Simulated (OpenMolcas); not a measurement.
**Co²⁺: multiconfigurational calculation**

System: Co²⁺, among 6 point charges of −2.2 e at 2.12 Å, octahedron (Oh), whose field is part of the energies.
Method: state-averaged CASSCF, active space 7 electrons in the shell 3d, basis ANO-RCC-VDZP, DKH2 scalar Hamiltonian, spin-orbit coupling by RASSI with atomic mean-field integrals (OpenMolcas).

### Log (extracts)
```
--- SEWARD ---
Basis set label: CO.ANO-RCC...5S4P2D1F.

      Electronic valence basis set:
      ------------------
      Associated Effective Charge  27.000000 au
      Associated Actual Charge     27.000000 au
      Nuclear Model: Point charge

      Shell  nPrim  nBasis  Cartesian Spherical Contaminant
         s      21       5        X
         p      15       4        X
         d      10       2                 X
         f       6       1                 X
                  Relativistic Douglas-Kroll-Hess integrals:
                    - DKH order of Hamiltonian: 2
                    - DKH order of Properties : 0
                  Atomic mean-field integrals
--- RASSCF ---
Wave function specifications:
      -----------------------------

      Number of closed shell electrons          18
      Number of electrons in active shells       7
      Max number of holes in RAS1 space          0
      Max nr of electrons in RAS3 space          0
      Number of inactive orbitals                9
      Number of active orbitals                  5
      Number of secondary orbitals              20
      Spin quantum number                      1.5
      State symmetry                             1
Orbital specifications:
      -----------------------

      Symmetry species                           1   2
                                                ag  au
      Frozen orbitals                            0   0
      Inactive orbitals                          3   6
      Active orbitals                            5   0
      RAS1 orbitals                              0   0
      RAS2 orbitals                              5   0
      RAS3 orbitals                              0   0
      Secondary orbitals                         7  13
      Deleted orbitals                           0   0
      Number of basis functions                 15  19
      Number of CSFs                            10
      Number of root(s) required                10
      Iter CI   SX   CI       RASSCF       Energy    max ROT     max BLB   max BLB  Level Ln srch  Step   QN
          iter iter root      energy       change     param      element    value   shift minimum  type update
 Nr of preliminary CI iterations:   1
      Total energies have been shifted. Add                -1000.00 au
        1   1    6    0  -397.51967231    0.00E+00  -6.90E-02    6  13 1  2.54E-01*  0.81   0.00    SX    NO
        2   1    5    0  -397.56903403   -4.94E-02*  1.87E-02    4  10 2  1.45E-01*  1.00   0.00    SX    NO
        3   1    5    0  -397.57648810   -7.45E-03*  1.00E-02    6  13 1  3.68E-02*  0.93   0.00    SX    NO
        4   1    5    0  -397.57740981   -9.22E-04*  2.97E-03    6  12 2  1.68E-02*  0.95   0.00    SX    NO
        5   1    5    0  -397.57755368   -1.44E-04* -1.40E-03    8  15 1  6.24E-03*  0.94   0.84    QN   YES
        6   1    4    0  -397.57757955   -2.59E-05* -6.53E-04    8  15 1  2.18E-03*  0.95   1.47    LS   YES
        7   1    4    0  -397.57758248   -2.93E-06*  3.61E-04    7  14 1 -1.24E-03*  0.95   1.00    QN   YES
        8   1    3    0  -397.57758459   -2.11E-06*  1.29E-04    7  14 1 -3.33E-04*  0.95   1.28    QN   YES
        9   1    4    0  -397.57758474   -1.44E-07* -1.35E-05    4  10 2 -8.50E-05   0.95   1.08    QN   YES
       10   1    3    0  -397.57758474   -4.80E-09  -3.15E-06    4  10 2 -2.57E-05   0.95   1.32    QN   YES
      Convergence after 10 iterations
       11   1    3    0  -397.57758474   -4.03E-10  -3.15E-06    6   9 2  1.38E-06   0.95   1.32    QN   YES
      Natural orbitals and occupation numbers for root  1
      sym 1:   1.122786   1.877214   1.000000   1.877214   1.122786
      Natural orbitals and occupation numbers for root  2
      sym 1:   1.925274   1.074726   1.074726   1.925274   1.000000
      Natural orbitals and occupation numbers for root  3
      sym 1:   1.919545   1.919545   1.080455   1.080455   1.000000
::    RASSCF root number  1 Total energy:  -1397.61590187
::    RASSCF root number  2 Total energy:  -1397.61590187
::    RASSCF root number  3 Total energy:  -1397.61590187
::    RASSCF root number  4 Total energy:  -1397.59877401
::    RASSCF root number  5 Total energy:  -1397.59877401
::    RASSCF root number  6 Total energy:  -1397.59877401
::    RASSCF root number  7 Total energy:  -1397.57774488
::    RASSCF root number  8 Total energy:  -1397.51802496
::    RASSCF root number  9 Total energy:  -1397.51802496
::    RASSCF root number 10 Total energy:  -1397.51802496
--- RASSCF ---
Wave function specifications:
      -----------------------------

      Number of closed shell electrons          18
      Number of electrons in active shells       7
      Max number of holes in RAS1 space          0
      Max nr of electrons in RAS3 space          0
      Number of inactive orbitals                9
      Number of active orbitals                  5
      Number of secondary orbitals              20
      Spin quantum number                      0.5
      State symmetry                             1
Orbital specifications:
      -----------------------

      Symmetry species                           1   2
                                                ag  au
      Frozen orbitals                            0   0
      Inactive orbitals                          3   6
      Active orbitals                            5   0
      RAS1 orbitals                              0   0
      RAS2 orbitals                              5   0
      RAS3 orbitals                              0   0
      Secondary orbitals                         7  13
      Deleted orbitals                           0   0
      Number of basis functions                 15  19
      Number of CSFs                            40
      Number of root(s) required                40
      Iter CI   SX   CI       RASSCF       Energy    max ROT     max BLB   max BLB  Level Ln srch  Step   QN
          iter iter root      energy       change     param      element    value   shift minimum  type update
 Nr of preliminary CI iterations:   1
      Total energies have been shifted. Add                -1000.00 au
        1   1    3    0  -397.45625777    0.00E+00   3.42E-03    6  13 1 -1.26E-02*  0.94   0.00    SX    NO
        2   1    5    0  -397.45657607   -3.18E-04*  8.72E-04    4  10 2 -1.15E-02*  0.93   0.00    SX    NO
        3   1    4    0  -397.45661532   -3.93E-05*  4.40E-04    6  13 1 -1.61E-03*  0.93   0.00    SX    NO
        4   1    4    0  -397.45662034   -5.02E-06*  1.06E-04    4  10 2 -1.41E-03*  0.93   0.00    SX    NO
        5   1    4    0  -397.45662099   -6.49E-07*  4.76E-05    6  13 1 -2.16E-04*  0.93   0.87    QN   YES
        6   1    4    0  -397.45662108   -9.29E-08* -1.34E-05    6  13 1 -4.11E-05   0.93   1.23    QN   YES
        7   1    3    0  -397.45662109   -4.52E-09  -5.86E-07    4   7 2  3.83E-06   0.93   1.02    QN   YES
      Convergence after  7 iterations
        8   1    3    0  -397.45662109   -1.80E-11  -5.86E-07    5  12 1  8.33E-07   0.93   1.02    QN   YES
      Natural orbitals and occupation numbers for root  1
      sym 1:   1.896625   1.863171   0.335283   1.837093   1.067829
      Natural orbitals and occupation numbers for root  2
      sym 1:   1.834634   1.868088   0.335283   1.894166   1.067829
      Natural orbitals and occupation numbers for root  3
      sym 1:   1.062218   1.795617   1.204271   1.795193   1.142700
::    RASSCF root number  1 Total energy:  -1397.53385504
::    RASSCF root number  2 Total energy:  -1397.53385504
::    RASSCF root number  3 Total energy:  -1397.52411797
::    RASSCF root number  4 Total energy:  -1397.52411797
::    RASSCF root number  5 Total energy:  -1397.52411797
::    RASSCF root number  6 Total energy:  -1397.52342763
::    RASSCF root number  7 Total energy:  -1397.52342763
::    RASSCF root number  8 Total energy:  -1397.52342763
::    RASSCF root number  9 Total energy:  -1397.51595317
::    RASSCF root number 10 Total energy:  -1397.49780628
::    RASSCF root number 11 Total energy:  -1397.49780628
::    RASSCF root number 12 Total energy:  -1397.49780628
::    RASSCF root number 13 Total energy:  -1397.49262452
::    RASSCF root number 14 Total energy:  -1397.49262452
::    RASSCF root number 15 Total energy:  -1397.49262452
::    RASSCF root number 16 Total energy:  -1397.49115825
::    RASSCF root number 17 Total energy:  -1397.49115825
::    RASSCF root number 18 Total energy:  -1397.49115825
::    RASSCF root number 19 Total energy:  -1397.48608917
::    RASSCF root number 20 Total energy:  -1397.48608917
::    RASSCF root number 21 Total energy:  -1397.47646991
::    RASSCF root number 22 Total energy:  -1397.47646991
::    RASSCF root number 23 Total energy:  -1397.47609307
::    RASSCF root number 24 Total energy:  -1397.47609307
::    RASSCF root number 25 Total energy:  -1397.47609307
::    RASSCF root number 26 Total energy:  -1397.47403499
::    RASSCF root number 27 Total energy:  -1397.47403499
::    RASSCF root number 28 Total energy:  -1397.47403499
::    RASSCF root number 29 Total energy:  -1397.40710524
::    RASSCF root number 30 Total energy:  -1397.40710524
--- RASSI ---
SPIN-FREE ENERGIES:
  (Shifted by EMIN (a.u.) =      -1397.6159018706)

 SF State       Relative EMIN(au)   Rel lowest level(eV)    D:o, cm**(-1)      L_eff

     1             0.0000000000        0.0000000000              0.0000         3.0
     2             0.0000000000        0.0000000000              0.0000         3.0
     3             0.0000000000        0.0000000000              0.0000         3.0
     4             0.0171278569        0.4660727303           3759.1301         3.0
     5             0.0171278569        0.4660727303           3759.1301         3.0
     6             0.0171278569        0.4660727303           3759.1301         3.0
     7             0.0381569883        1.0383045468           8374.4909         3.0
    11             0.0820468311        2.2326080108          18007.1980         4.0
    12             0.0820468311        2.2326080108          18007.1980         4.0
    13             0.0917839023        2.4975672178          20144.2381         4.2
    14             0.0917839023        2.4975672178          20144.2381         4.2
    15             0.0917839023        2.4975672178          20144.2381         4.2
    16             0.0924742364        2.5163521634          20295.7489         3.9
    17             0.0924742364        2.5163521634          20295.7489         3.9
    18             0.0924742364        2.5163521634          20295.7489         3.9
    10             0.0978769060        2.6633662938          21481.4979         1.0
     8             0.0978769060        2.6633662938          21481.4979         1.0
     9             0.0978769060        2.6633662938          21481.4979         1.0
    19             0.0999486997        2.7197426734          21936.2040         4.0
    20             0.1180955939        3.2135448195          25918.9869         2.8
    21             0.1180955939        3.2135448195          25918.9869         2.8
    22             0.1180955939        3.2135448195          25918.9869         2.8
    23             0.1232773485        3.3545475460          27056.2506         4.9
    24             0.1232773485        3.3545475460          27056.2506         4.9
    25             0.1232773485        3.3545475460          27056.2506         4.9
    26             0.1247436221        3.3944468839          27378.0605         4.5
    27             0.1247436221        3.3944468839          27378.0605         4.5
    28             0.1247436221        3.3944468839          27378.0605         4.5
    29             0.1298127054        3.5323836661          28490.5957         4.7
    30             0.1298127054        3.5323836661          28490.5957         4.7
    31             0.1394319564        3.7941368204          30601.7772         2.5
    32             0.1394319564        3.7941368204          30601.7772         2.5
    33             0.1398088026        3.8043913279          30684.4854         4.2
    34             0.1398088026        3.8043913279          30684.4854         4.2
    35             0.1398088026        3.8043913279          30684.4854         4.2
    36             0.1418668810        3.8603944937          31136.1814         2.9
    37             0.1418668810        3.8603944937          31136.1814         2.9
    38             0.1418668810        3.8603944937          31136.1814         2.9
    39             0.2087966290        5.6816457186          45825.5632         3.0
    40             0.2087966290        5.6816457186          45825.5632         3.0
Eigenvalues of complex Hamiltonian:
   -----------------------------------
  (Shifted by EMIN (a.u.) =      -1397.6159018706)

 SO State       Relative EMIN(au)   Rel lowest level(eV)    D:o, cm**(-1)     J-value

     1            -0.0032972636        0.0000000000              0.0000         3.5
     2            -0.0032972636        0.0000000000              0.0000         3.5
     3            -0.0017039090        0.0433573862            349.7009         2.8
     4            -0.0017039090        0.0433573862            349.7009         3.1
     5            -0.0017039090        0.0433573862            349.7009         3.3
     6            -0.0017039090        0.0433573862            349.7009         3.6
     7             0.0009675816        0.1160523495            936.0253         2.8
     8             0.0009675816        0.1160523495            936.0253         2.8
     9             0.0009675816        0.1160523495            936.0253         2.6
    10             0.0009675816        0.1160523495            936.0253         2.6
    11             0.0016446868        0.1344773195           1084.6327         2.3
    12             0.0016446868        0.1344773195           1084.6327         2.3
    13             0.0165436826        0.5398996490           4354.5843         2.9
    14             0.0165436826        0.5398996490           4354.5843         2.9
    15             0.0169248294        0.5502711815           4438.2364         2.7
    16             0.0169248294        0.5502711815           4438.2364         2.8
    17             0.0169248294        0.5502711815           4438.2364         2.7
    18             0.0169248294        0.5502711815           4438.2364         2.8
    19             0.0173279388        0.5612403478           4526.7087         2.6
    20             0.0173279388        0.5612403478           4526.7087         2.6
    21             0.0173279388        0.5612403478           4526.7087         2.5
    22             0.0173279388        0.5612403478           4526.7087         2.5
    23             0.0181714615        0.5841937694           4711.8405         2.4
    24             0.0181714615        0.5841937694           4711.8405         2.4
    25             0.0384986732        1.1373253787           9173.1478         2.5
    26             0.0384986732        1.1373253787           9173.1478         2.6
    27             0.0384986732        1.1373253787           9173.1478         2.6
    28             0.0384986732        1.1373253787           9173.1478         2.5
    29             0.0815363764        2.3084409452          18618.8319         3.6
    30             0.0815363764        2.3084409452          18618.8319         3.6
    31             0.0815363764        2.3084409452          18618.8319         3.1
    32             0.0815363764        2.3084409452          18618.8319         3.1
    33             0.0899243387        2.5366890267          20459.7768         4.2
    34             0.0899243387        2.5366890267          20459.7768         4.2
    35             0.0899243387        2.5366890268          20459.7768         2.9
    36             0.0899243387        2.5366890268          20459.7768         2.9
    37             0.0927895713        2.6146559769          21088.6227         3.4
    38             0.0927895713        2.6146559769          21088.6227         3.4
    39             0.0929604676        2.6193063029          21126.1301         2.8
    40             0.0929604676        2.6193063029          21126.1301         2.8
    41             0.0929604676        2.6193063030          21126.1301         3.4
Weights of the five most important spin-orbit-free states for each spin-orbit state.

 SO State  Total energy (au)           Spin-free states, spin, and weights
 -------------------------------------------------------------------------------------------------------
    1        -0.003297       1 1.5  0.3311    2 1.5  0.3311    3 1.5  0.3311    4 1.5  0.0018    5 1.5  0.0018
    2        -0.003297       3 1.5  0.3311    1 1.5  0.3311    2 1.5  0.3311    5 1.5  0.0018    6 1.5  0.0018
    3        -0.001704       3 1.5  0.5404    2 1.5  0.2957    1 1.5  0.1421    4 1.5  0.0075    5 1.5  0.0073
    4        -0.001704       3 1.5  0.5153    1 1.5  0.2975    2 1.5  0.1653    4 1.5  0.0070    5 1.5  0.0069
    5        -0.001704       2 1.5  0.5107    1 1.5  0.3771    3 1.5  0.0903    6 1.5  0.0071    5 1.5  0.0068
    6        -0.001704       1 1.5  0.4875    2 1.5  0.3325    3 1.5  0.1582    6 1.5  0.0079    5 1.5  0.0064
    7         0.000968       3 1.5  0.4539    2 1.5  0.3795    1 1.5  0.1240    6 1.5  0.0203    4 1.5  0.0122
    8         0.000968       3 1.5  0.4271    2 1.5  0.4174    1 1.5  0.1129    6 1.5  0.0207    4 1.5  0.0102
    9         0.000968       1 1.5  0.5165    2 1.5  0.2569    3 1.5  0.1840    5 1.5  0.0186    4 1.5  0.0152
   10         0.000968       1 1.5  0.5231    2 1.5  0.2227    3 1.5  0.2115    5 1.5  0.0176    4 1.5  0.0168
   11         0.001645       2 1.5  0.3308    1 1.5  0.3308    3 1.5  0.3308    5 1.5  0.0023    6 1.5  0.0023
   12         0.001645       1 1.5  0.3308    3 1.5  0.3308    2 1.5  0.3308    4 1.5  0.0023    6 1.5  0.0023
```

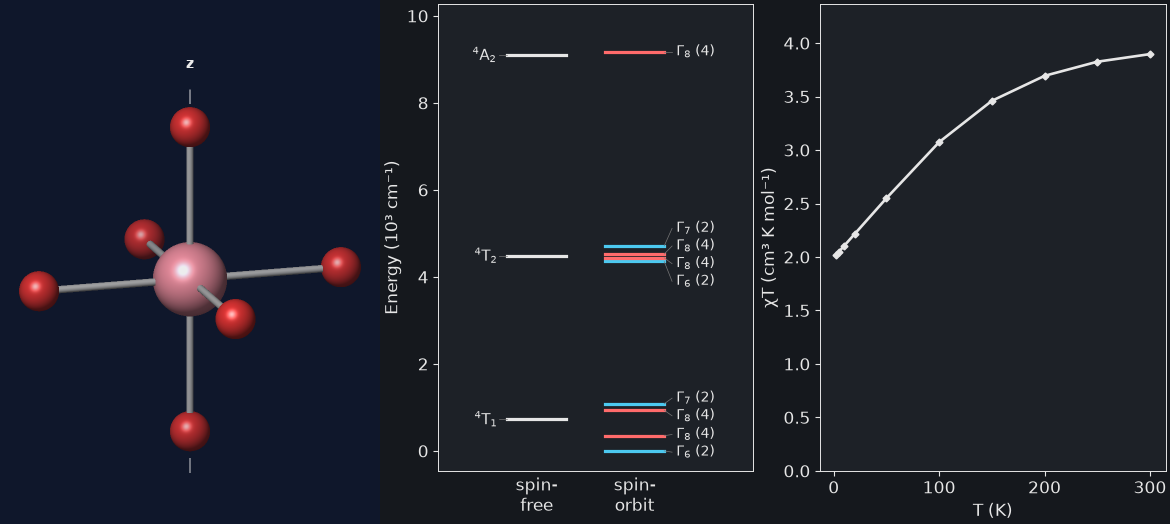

*Co²⁺ (3d⁷) among 6 point charges of −2.2 e at 2.12 Å, arranged as: octahedron (Oh), with its levels and susceptibility. Labels give the representation in O, Td, D4 or D3 as the site allows (double group for half-integer spin) where it could be assigned and, in brackets, the degeneracy; spin-free states, where drawn, share the zero of the spin-orbit levels. Powder susceptibility by Van Vleck's formula.*

The ground level is Γ₆, a Kramers doublet, 100 % from states of spin multiplicity 4. Its principal g values are 4.61, 4.61 and 4.61, isotropic. The next level lies at 350 cm⁻¹ (Γ₈). The lowest spin-free state is ⁴T₁, from the free-ion F term; of the same spin there follow at 3,760 cm⁻¹ (⁴T₂) and 8,370 cm⁻¹ (⁴A₂) above it. χT is 2.02 cm³ K mol⁻¹ at 2 K and 3.90 at 300 K, an effective moment of 5.58 μB.

### Input
```
&GATEWAY
Coord
1

Co 0.0 0.0 0.0
Basis=ANO-RCC-VDZP
Group=XYZ
NoMove
AngMom=0.0 0.0 0.0
AMFI
XField
3 Angstrom 0
2.120000 0.000000 0.000000 -2.200000
0.000000 2.120000 0.000000 -2.200000
0.000000 0.000000 2.120000 -2.200000
&SEWARD
&RASSCF
FileOrb=start.orb
Symmetry=1
Spin=4
nActEl=7 0 0
Inactive=3 6
Ras2=5 0
CIRoot=10 10 1
SDav=10
CIMx=300
Iter=120 100
PrWF=0.3
OrbListing=Nothing
MaxOrb=0
>>> COPY $Project.JobIph JOB001
&RASSCF
FileOrb=start.orb
Symmetry=1
Spin=2
nActEl=7 0 0
Inactive=3 6
Ras2=5 0
CIRoot=40 40 1
SDav=40
CIMx=300
Iter=120 100
PrWF=0.3
OrbListing=Nothing
MaxOrb=0
>>> COPY $Project.JobIph JOB002
&RASSI
NrOfJobIphs=2 10 40
1 2 3 4 5 6 7 8 9 10
1 2 3 4 5 6 7 8 9 10 11 12 13 14 15 16 17 18 19 20 21 22 23 24 25 26 27
28 29 30 31 32 33 34 35 36 37 38 39 40
IphNames
JOB001
JOB002
EJob
SpinOrbit
DIPRint=1.0
SOCoupling=1000.0
Subsets=2
Property=9
'ANGMOM' 1 'ANGMOM' 2 'ANGMOM' 3 'MLTPL  1' 1 'MLTPL  1' 2 'MLTPL  1' 3
'AMFI' 1 'AMFI' 2 'AMFI' 3
SOProperty=3
'ANGMOM' 1 'ANGMOM' 2 'ANGMOM' 3
```

The file start.orb holds starting orbitals from an earlier step. A driver script formed the levels outside the program, from RASSI's spin-orbit matrix and the active-space energies, averaged over the components of each term or state.

Command:
```bash
OMP_NUM_THREADS=1 MOLCAS_MEM=1689 MOLCAS_PROJECT=a pymolcas a.inp > a.log  # once for each step of the input, in one work folder
```

### Summary

- outcome: converged
- energy of the lowest spin-free term: −1397.61590 hartree
- energy of the lowest spin-orbit level: −1397.61920 hartree
- largest spread among components of a term: 0.0 cm⁻¹
- hardware: 1 thread of Intel Xeon (Granite Rapids), 12 GiB of memory available, shared host
- wall time: 7.2 s
- peak memory: 0.35 GiB

### Remarks

Without dynamic correlation the splittings between terms come out too large, often by 20 to 50 %. To bear in mind: point charges lack covalency, field too small at true ligand charges; small active space favours high spin, ground spin may be wrong.
